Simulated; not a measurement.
# SiC: random displacements

The task, for SiC: compute energies and forces of randomly disturbed cells.

The COD entry's cell or inner coordinates are ideal or old and differ from later refinements, so a difference from it is no clean test against experiment.

Computed with an electronic-structure code (DFT PBE, scalar-relativistic, plane waves, PAW, unless a step's input says otherwise).

### Step 1. Starting point

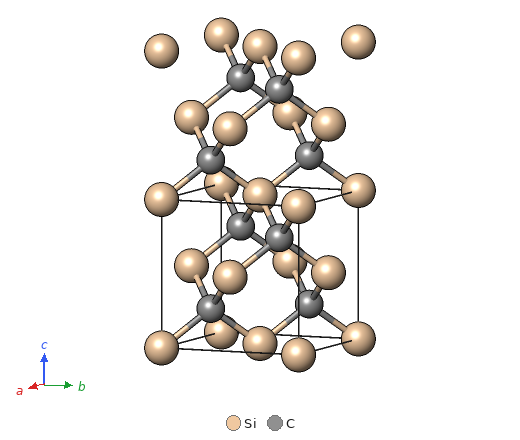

The starting structure, seen slightly off an axis (silicon light orange, carbon grey). 1×1×2 cells are drawn. Atoms on the faces are drawn again on the opposite ones.

Structure file:

```xyz
8
Lattice="4.3480 0.0000 0.0000 0.0000 -4.3480 0.0000 0.0000 0.0000 -4.3480" Properties=species:S:1:pos:R:3 pbc="T T T"
Si    0.0000   -2.1740   -2.1740
Si    2.1740    0.0000   -2.1740
Si    2.1740   -2.1740    0.0000
Si    0.0000    0.0000    0.0000
C     3.2610   -3.2610   -3.2610
C     1.0870   -1.0870   -3.2610
C     1.0870   -3.2610   -1.0870
C     3.2610   -1.0870   -1.0870
```

No relaxation comes first: the listed cell is the starting point.

### Step 2. The undisturbed cell

input.yaml reads:

```yaml
crystal:
  lattice:
    - [4.348, 0.0, 0.0]
    - [0.0, -4.348, 0.0]
    - [0.0, 0.0, -4.348]
  atoms:
    - { symbol: Si, position: [0.0, 0.5, 0.5] }
    - { symbol: Si, position: [0.5, 0.0, 0.5] }
    - { symbol: Si, position: [0.5, 0.5, 0.0] }
    - { symbol: Si, position: [0.0, 0.0, 0.0] }
    - { symbol: C, position: [0.75, 0.75, 0.75] }
    - { symbol: C, position: [0.25, 0.25, 0.75] }
    - { symbol: C, position: [0.25, 0.75, 0.25] }
    - { symbol: C, position: [0.75, 0.25, 0.25] }
basis:
  ecutwfc: 420
kpoints:
  mp_grid: { grid: [6, 6, 6] }
hamiltonian:
  xc: pbe
scf:
  occupations: { method: gaussian, width: 0.05 }
output:
  forces: true
  stress: true
  eigenvalues: true
  write_density: true
  write_potential: true
  elf: true
  volumetric_format: npy
```

Started as:

```bash
$ dft run input.yaml --threads 2 --pin off --max-ram 5120MiB --backend cpu --events-out ev --progress --plain --runs-dir out
```

Standard output, shortened:

```text
Warning: RAYON_NUM_THREADS=2 ignored (pool sized by the plan → 2); use --threads N
[...]
Pseudopotentials: kind: paw
Pseudopotential: Si, paw, valence charge 4, recommended cutoff 420 eV (normal), Si.paw
Pseudopotential: C, paw, valence charge 4, recommended cutoff 420 eV (normal), C.paw
Functional definition: PBE
[...]
Crystal: 8 atoms, lattice volume = 82.199 Å³
Basis set: ecut = 420 eV, 1575 PW (Γ), exchange–correlation on 60×60×60 points (8 copies of the dense FFT grid, shifted against one another)
Bands: 24, of which v1, the nominal top of the filled ones, is band 16 counted from 1 (15 counted from 0)
Symmetry: 96 space group operations
Space group: F-43m (ITA 216), of the structure as read, at distance tolerance 4.3e-5 Å
k-points: 20 of 216 (time reversal used)
[...]
SCF iter   1: F=—  HF=-3548.613606 eV  |F-HF|=—  |Δ(HF+E_count)|=         —  Δρ=2.20e-3  dr2=4.01e-3  ethr=1.77e-3  ⟨swp⟩=6.3  Hψ=2579  notcnv=0
[...]
SCF iter   6: F=-3548.614035 eV  HF=-3548.614035 eV  |F-HF|=1.59e-11  |Δ(HF+E_count)|=   2.81e-8  Δρ=4.17e-7  dr2=1.11e-10  ethr=5.79e-11  ⟨swp⟩=9.6  Hψ=3057  notcnv=0
[...]
SCF converged after 6 iterations
Free energy (F): -3548.614035 eV
[...]
E sigma→0 (E₀):  -3548.614035 eV
Fermi energy:    10.243096 eV
[...]
--- Forces (eV/Å), atoms counted from 1 ---
  atom   1  Si     0.00000000    -0.00000000    -0.00000000
  atom   2  Si     0.00000000     0.00000000    -0.00000000
  atom   3  Si     0.00000000     0.00000000     0.00000000
  atom   4  Si     0.00000000    -0.00000000     0.00000000
  atom   5  C     -0.00000000    -0.00000000     0.00000000
  atom   6  C     -0.00000000    -0.00000000     0.00000000
  atom   7  C     -0.00000000    -0.00000000     0.00000000
  atom   8  C     -0.00000000    -0.00000000     0.00000000
[...]
--- Stress (GPa, compression-positive) ---
        4.842997      -0.000000       0.000000
        0.000000       4.842997      -0.000000
       -0.000000      -0.000000       4.842997
  P = ⅓ Tr σ = 4.8430 GPa (48.430 kbar)
--- Band table (eV; the first three rows and the last of 20) ---
  k-point 0: bands = ["-5.8916", "-0.8399", "-0.8399", "-0.8399", "1.7470", "1.7470", "1.7470", "6.3673", "6.3673", "6.3673", "6.3673", "6.3673", "6.3673", "9.5664", "9.5664", "9.5664", "10.9198", "10.9198", "10.9198", "13.9166", "13.9166", "13.9166", "15.8606", "16.9242"]
[...]
```

Run time: 2.1 s. Hardware: 2 threads of Arm Neoverse V2, shared host; peak memory 0.26 GiB.

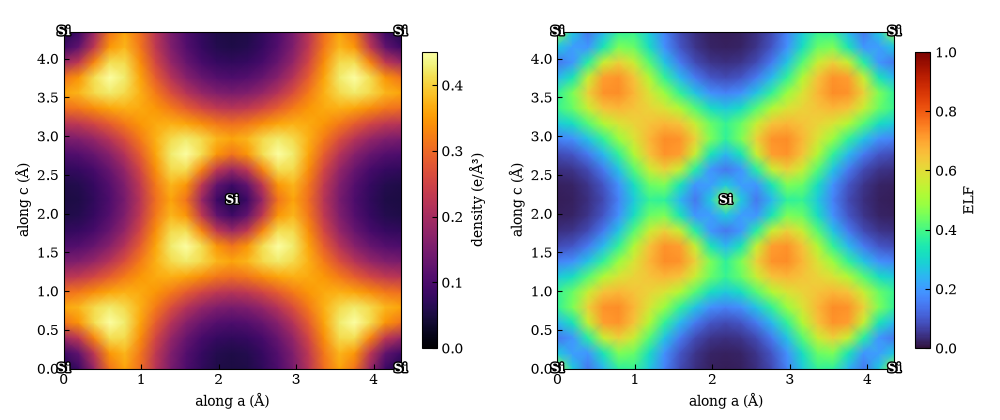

Density (left) and ELF (right) in a lattice plane of the grid's cell (edges 4.35 and 4.35 Å, at 0.000 of the third edge), which holds Si. Only atoms in the plane are labelled. Both are smooth fields of the valence electrons: close to the nuclei they are not physical.

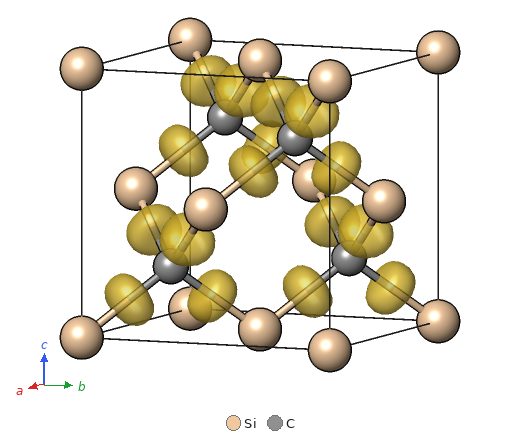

Surface of ELF = 0.85, drawn in one cell.

The highest ELF values outside the cores: 0.93 on the C–Si line, 0.9 Å from C.

The cell is repeated 4 times, 8 atoms in all. The reference gives a free energy of -3548.6140 eV, pressure 4.84 GPa, largest force 0.000 eV/Å and gap on the mesh 1.35 eV.

### Step 3. Variant: ecutwfc 33.1 Ry, preconditioner local_kerker

input.yaml, as its differences from that of step 2:

```diff
@@ -15,3 +15,3 @@
 basis:
-  ecutwfc: 420
+  ecutwfc: "33.1 Ry"
 kpoints:
@@ -22,9 +22,6 @@
   occupations: { method: gaussian, width: 0.05 }
+  mixing: { preconditioner: local_kerker }
 output:
   forces: true
+  eigenvalues: true
   stress: true
-  eigenvalues: true
-  write_density: true
-  write_potential: true
-  elf: true
-  volumetric_format: npy
```

Started as:

```bash
$ dft run input.yaml --threads 2 --pin off --max-ram 5120MiB --backend cpu --events-out ev --progress --plain --runs-dir out
```

Standard output, shortened:

```text
Warning: RAYON_NUM_THREADS=2 ignored (pool sized by the plan → 2); use --threads N
[...]
[... 4 set-up lines as earlier in the session ...]
[...]
Crystal: 8 atoms, lattice volume = 82.199 Å³
Basis set: ecut = 450.3484423711014 eV, 1791 PW (Γ), exchange–correlation on 64×64×64 points (8 copies of the dense FFT grid, shifted against one another)
Bands: 24, of which v1, the nominal top of the filled ones, is band 16 counted from 1 (15 counted from 0)
[... 2 set-up lines as earlier in the session ...]
k-points: 20 of 216 (time reversal used)
[...]
SCF converged after 6 iterations
Free energy (F): -3548.623211 eV
[...]
E sigma→0 (E₀):  -3548.623211 eV
Fermi energy:    10.243100 eV
[...]
--- Forces (eV/Å), atoms counted from 1 ---
  atom   1  Si     0.00000000     0.00000000    -0.00000000
  atom   2  Si     0.00000000     0.00000000    -0.00000000
  atom   3  Si     0.00000000    -0.00000000     0.00000000
  atom   4  Si     0.00000000     0.00000000     0.00000000
  atom   5  C     -0.00000000    -0.00000000    -0.00000000
  atom   6  C     -0.00000000    -0.00000000     0.00000000
  atom   7  C     -0.00000000    -0.00000000     0.00000000
  atom   8  C     -0.00000000    -0.00000000    -0.00000000
[...]
--- Stress (GPa, compression-positive) ---
        4.844986      -0.000000       0.000000
       -0.000000       4.844986      -0.000000
        0.000000       0.000000       4.844986
  P = ⅓ Tr σ = 4.8450 GPa (48.450 kbar)
--- Band table (eV; the first three rows and the last of 20) ---
[... band rows left out ...]
[...]
```

Run time: 1.8 s. Hardware: 2 threads of Arm Neoverse V2, shared host; peak memory 0.22 GiB.

```tsv
run	ending	energy change	pressure (GPa)	gap (eV)	force (eV/Å)	cycles	time
step 2	converged	0	4.8	1.35	0.00	6	2.1 s
variant	converged	-1.1 meV/atom	4.8	1.35	0.00	6	1.8 s
```

Changing the cutoff and mixing moves the energy by -1.1 meV/atom. Mixing only sets the path, so the shift comes from the other change. More plane waves (450.349 against 420 eV) lower the energy, so the reference carries at least that much basis error.

### Step 4. The scan: random displacements

All atoms are moved at random with no net shift, in some cells together with a random strain.

### Step 5. rms move = 0.183 Å

input.yaml reads:

```yaml
crystal:
  lattice:
    - [4.230217442, 0.0020340432, 0.0226558755]
    - [-0.0020340432, -4.244156798, -0.0468830598]
    - [-0.0226558755, -0.0468830598, -4.2838614257]
  atoms:
    - { symbol: Si, position: [-0.0291472705, 0.4979353856, 0.4745421364] }
    - { symbol: Si, position: [0.4811993891, 0.0020316416, 0.5244246415] }
    - { symbol: Si, position: [0.536167838, 0.4710489909, 0.0539943173] }
    - { symbol: Si, position: [0.0161556313, -0.0068066326, -0.0055767443] }
    - { symbol: C, position: [0.7147515997, 0.7467762467, 0.7121953593] }
    - { symbol: C, position: [0.2728274738, 0.2514644767, 0.7472628676] }
    - { symbol: C, position: [0.276741884, 0.7578124356, 0.2692719615] }
    - { symbol: C, position: [0.7313034545, 0.2797374556, 0.2238854607] }
basis:
  ecutwfc: 420
kpoints:
  mp_grid: { grid: [6, 6, 6] }
hamiltonian:
  xc: pbe
scf:
  occupations: { method: gaussian, width: 0.05 }
output:
  forces: true
  stress: true
  eigenvalues: true
```

Started as:

```bash
$ dft run input.yaml --threads 2 --pin off --max-ram 5120MiB --backend cpu --events-out ev --progress --plain --runs-dir out
```

Standard output, shortened:

```text
Warning: RAYON_NUM_THREADS=2 ignored (pool sized by the plan → 2); use --threads N
[...]
[... 4 set-up lines as earlier in the session ...]
[...]
Crystal: 8 atoms, lattice volume = 76.900 Å³
Basis set: ecut = 420 eV, 1489 PW (Γ), exchange–correlation on 60×60×60 points (8 copies of the dense FFT grid, shifted against one another)
Bands: 24, of which v1, the nominal top of the filled ones, is band 16 counted from 1 (15 counted from 0)
Symmetry: 1 space group operations
Space group: P1 (ITA 1), of the structure as read, at distance tolerance 4.3e-5 Å
k-points: 112 of 216 (time reversal used)
[...]
SCF converged after 6 iterations
Free energy (F): -3540.910108 eV
[...]
E sigma→0 (E₀):  -3540.910108 eV
Fermi energy:    11.174062 eV
[...]
--- Forces (eV/Å), atoms counted from 1 ---
  atom   1  Si     3.49999422    -1.22997868    -2.97464686
  atom   2  Si     0.41565866    -1.67856618     3.02151580
  atom   3  Si   -19.15462969   -18.38963671    18.73283513
  atom   4  Si    -0.92925327     0.07672172     1.04709349
  atom   5  C      5.01508301     2.32057209    -5.27953172
  atom   6  C     -3.62324578    -2.25489320    -2.16317702
  atom   7  C     -3.14272692     1.58490110     2.40226380
  atom   8  C     17.91912763    19.57088524   -14.78632359
[...]
--- Stress (GPa, compression-positive) ---
       50.183085      32.624462     -31.503426
       32.624461      51.092759     -24.102360
      -31.503453     -24.102394      41.057537
  P = ⅓ Tr σ = 47.4445 GPa (474.445 kbar)
--- Band table (eV; the first three rows and the last of 112) ---
[... band rows left out ...]
[...]
```

Run time: 8.9 s. Hardware: 2 threads of Arm Neoverse V2, shared host; peak memory 0.38 GiB.

### Step 6. Point rms move = 0.048 Å

input.yaml reads:

```yaml
crystal:
  lattice:
    - [4.3954321163, 0.0436191663, -0.0474922503]
    - [-0.0436191663, -4.3824518938, 0.0508201006]
    - [0.0474922503, 0.0508201006, -4.2859489577]
  atoms:
    - { symbol: Si, position: [-0.0038657616, 0.4924096702, 0.505388683] }
    - { symbol: Si, position: [0.4969374466, 0.0107545509, 0.5086619234] }
    - { symbol: Si, position: [0.5035766453, 0.5029918236, -0.0077271264] }
    - { symbol: Si, position: [0.003258606, 0.0001460581, -0.0039758191] }
    - { symbol: C, position: [0.7540583771, 0.7466972701, 0.766235687] }
    - { symbol: C, position: [0.2517536334, 0.244062793, 0.7504186994] }
    - { symbol: C, position: [0.2476008508, 0.7482834147, 0.2436104174] }
    - { symbol: C, position: [0.7466802024, 0.2546544194, 0.2373875354] }
basis:
  ecutwfc: 420
kpoints:
  mp_grid: { grid: [6, 6, 6] }
hamiltonian:
  xc: pbe
scf:
  occupations: { method: gaussian, width: 0.05 }
output:
  forces: true
  stress: true
  eigenvalues: true
```

Started as:

```bash
$ dft run input.yaml --threads 2 --pin off --max-ram 5120MiB --backend cpu --events-out ev --progress --plain --runs-dir out
```

Standard output, shortened:

```text
Warning: RAYON_NUM_THREADS=2 ignored (pool sized by the plan → 2); use --threads N
[...]
[... 4 set-up lines as earlier in the session ...]
[...]
Crystal: 8 atoms, lattice volume = 82.530 Å³
Basis set: ecut = 420 eV, 1619 PW (Γ), exchange–correlation on 60×60×60 points (8 copies of the dense FFT grid, shifted against one another)
Bands: 24, of which v1, the nominal top of the filled ones, is band 16 counted from 1 (15 counted from 0)
[... 1 set-up line as earlier in the session ...]
Space group: P1 (ITA 1), of the structure as read, at distance tolerance 4.4e-5 Å
k-points: 112 of 216 (time reversal used)
[...]
SCF converged after 6 iterations
Free energy (F): -3548.209426 eV
[...]
E sigma→0 (E₀):  -3548.209426 eV
Fermi energy:    10.096338 eV
[...]
--- Forces (eV/Å), atoms counted from 1 ---
  atom   1  Si     0.43192326    -0.67352401     0.84775859
  atom   2  Si     0.89824457     1.80758005     1.60219948
  atom   3  Si    -0.73765112     0.33187358    -1.33220469
  atom   4  Si     0.01847413     0.33865567    -1.21234887
  atom   5  C     -0.20841546    -0.70098965     2.10715703
  atom   6  C     -0.57896004    -1.17856813     0.01565983
  atom   7  C      0.11497121    -0.26911171    -0.95171187
  atom   8  C      0.06141175     0.34407802    -1.07650515
[...]
--- Stress (GPa, compression-positive) ---
        3.328272      -4.850887       7.063240
       -4.850887       3.832080       6.141224
        7.063241       6.141224       8.311151
  P = ⅓ Tr σ = 5.1572 GPa (51.572 kbar)
--- Band table (eV; the first three rows and the last of 112) ---
[... band rows left out ...]
[...]
```

Run time: 8.9 s. Hardware: 2 threads of Arm Neoverse V2, shared host; peak memory 0.38 GiB.

### Step 7. At rms move = 0.060 Å

input.yaml reads:

```yaml
crystal:
  lattice:
    - [4.3284099209, 0.0727743075, -0.0342206346]
    - [-0.0727743075, -4.2969364314, -0.0731589291]
    - [0.0342206346, -0.0731589291, -4.3137669278]
  atoms:
    - { symbol: Si, position: [-0.0011053886, 0.5053482899, 0.491355973] }
    - { symbol: Si, position: [0.4983993523, -0.0035556922, 0.5171069367] }
    - { symbol: Si, position: [0.5015461025, 0.503265935, -0.010898486] }
    - { symbol: Si, position: [0.000343222, 0.0071576252, 0.0036383006] }
    - { symbol: C, position: [0.7420694469, 0.7564404682, 0.7391017745] }
    - { symbol: C, position: [0.2529938287, 0.2347064473, 0.7544027554] }
    - { symbol: C, position: [0.2552764316, 0.7433715334, 0.2396300067] }
    - { symbol: C, position: [0.7504770046, 0.2532653932, 0.2656627391] }
basis:
  ecutwfc: 420
kpoints:
  mp_grid: { grid: [6, 6, 6] }
hamiltonian:
  xc: pbe
scf:
  occupations: { method: gaussian, width: 0.05 }
output:
  forces: true
  stress: true
  eigenvalues: true
```

Started as:

```bash
$ dft run input.yaml --threads 2 --pin off --max-ram 5120MiB --backend cpu --events-out ev --progress --plain --runs-dir out
```

Standard output, shortened:

```text
[...]
SCF converged after 6 iterations
Free energy (F): -3547.908548 eV
[...]
E sigma→0 (E₀):  -3547.908548 eV
Fermi energy:    10.549162 eV
[...]
--- Forces (eV/Å), atoms counted from 1 ---
  atom   1  Si     0.25500097     0.55401806    -1.18942234
  atom   2  Si    -0.80285690    -0.30930889     2.32243499
  atom   3  Si    -0.17621182     1.14529633    -1.40723687
  atom   4  Si    -1.10074646     1.13532582    -0.92047221
  atom   5  C      2.16384902     0.66351718    -1.05816391
  atom   6  C     -0.12795155    -2.28714337     0.82482709
  atom   7  C      0.06316368    -1.03302710    -0.35731257
  atom   8  C     -0.27425056     0.13131252     1.78536592
[...]
--- Stress (GPa, compression-positive) ---
       12.481738      -9.572324       6.482211
       -9.572322      14.236908     -11.059339
        6.482209     -11.059339      12.440589
  P = ⅓ Tr σ = 13.0531 GPa (130.531 kbar)
--- Band table (eV; the first three rows and the last of 112) ---
  k-point 0: bands = ["-5.7989", "-0.7889", "-0.6574", "-0.4971", "1.9287", "1.9903", "2.0887", "6.2716", "6.3644", "6.5380", "6.6771", "6.9060", "7.0111", "9.6447", "9.9088", "10.0233", "11.0751", "11.1780", "11.3704", "14.2082", "14.3549", "14.4877", "16.0277"]
[...]
```

Run time: 8.2 s. Hardware: 2 threads of Arm Neoverse V2, shared host; peak memory 0.36 GiB.

### Step 8. Changed: occupations.method tetrahedron_uncorrected, chi_scale 0.1, accuracy medium, ecutwfc left out, width left out

input.yaml, as its differences from that of step 7:

```diff
@@ -14,4 +14,2 @@
     - { symbol: C, position: [0.7504770046, 0.2532653932, 0.2656627391] }
-basis:
-  ecutwfc: 420
 kpoints:
@@ -21,6 +19,8 @@
 scf:
-  occupations: { method: gaussian, width: 0.05 }
+  occupations: { method: tetrahedron_uncorrected }
+  initial_density: { chi_scale: 0.1 }
 output:
   forces: true
+  eigenvalues: true
   stress: true
-  eigenvalues: true
+accuracy: medium
```

Started as:

```bash
$ dft run input.yaml --threads 2 --pin off --max-ram 5120MiB --backend cpu --events-out ev --progress --plain --runs-dir out
```

Standard output, shortened:

```text
Warning: RAYON_NUM_THREADS=2 ignored (pool sized by the plan → 2); use --threads N
[...]
[... 4 set-up lines as earlier in the session ...]
[...]
Crystal: 8 atoms, lattice volume = 80.180 Å³
Basis set: ecut = 420 eV, 1555 PW (Γ), exchange–correlation on 60×60×60 points (8 copies of the dense FFT grid, shifted against one another)
Bands: 24, of which v1, the nominal top of the filled ones, is band 16 counted from 1 (15 counted from 0)
[... 2 set-up lines as earlier in the session ...]
k-points: 112 of 216 (time reversal used)
[...]
SCF iter   1: F=—  HF=-3554.297027 eV  |F-HF|=—  |Δ(HF+E_count)|=         —  Δρ=1.48e-1  dr2=2.10e1  ethr=3.10e-3  ⟨swp⟩=6.4  Hψ=14254  notcnv=0
[...]
SCF converged after 8 iterations
Free energy (F): -3547.908548 eV
[...]
E sigma→0 (E₀):  -3547.908548 eV
Fermi energy:    10.023251 eV
[...]
--- Forces (eV/Å), atoms counted from 1 ---
  atom   1  Si     0.25502273     0.55399129    -1.18943945
  atom   2  Si    -0.80287412    -0.30928919     2.32241169
  atom   3  Si    -0.17621969     1.14528285    -1.40721834
  atom   4  Si    -1.10073359     1.13534016    -0.92045607
  atom   5  C      2.16385758     0.66353283    -1.05818435
  atom   6  C     -0.12796962    -2.28714598     0.82479981
  atom   7  C      0.06312540    -1.03301020    -0.35730897
  atom   8  C     -0.27423002     0.13130086     1.78537264
[...]
--- Stress (GPa, compression-positive) ---
       12.481876      -9.572272       6.482157
       -9.572270      14.237036     -11.059267
        6.482154     -11.059266      12.440726
  P = ⅓ Tr σ = 13.0532 GPa (130.532 kbar)
--- Band table (eV; the first three rows and the last of 112) ---
[... band rows left out ...]
[...]
```

Wall time 10 s (2 threads of Arm Neoverse V2, shared host); peak memory 0.36 GiB.

```tsv
run	ending	energy change	pressure (GPa)	gap (eV)	force (eV/Å)	cycles	time
step 7	converged	0	13.1	1.05	2.50	6	8.2 s
variant	converged	0.0 meV/atom (σ→0)	13.1	1.05	2.50	8	10 s
```

The changed input (smearing and start) leaves the energy the same to the digits printed. Cost: 8 SCF cycles against 6.

(Part 1 of 2 ends here.)
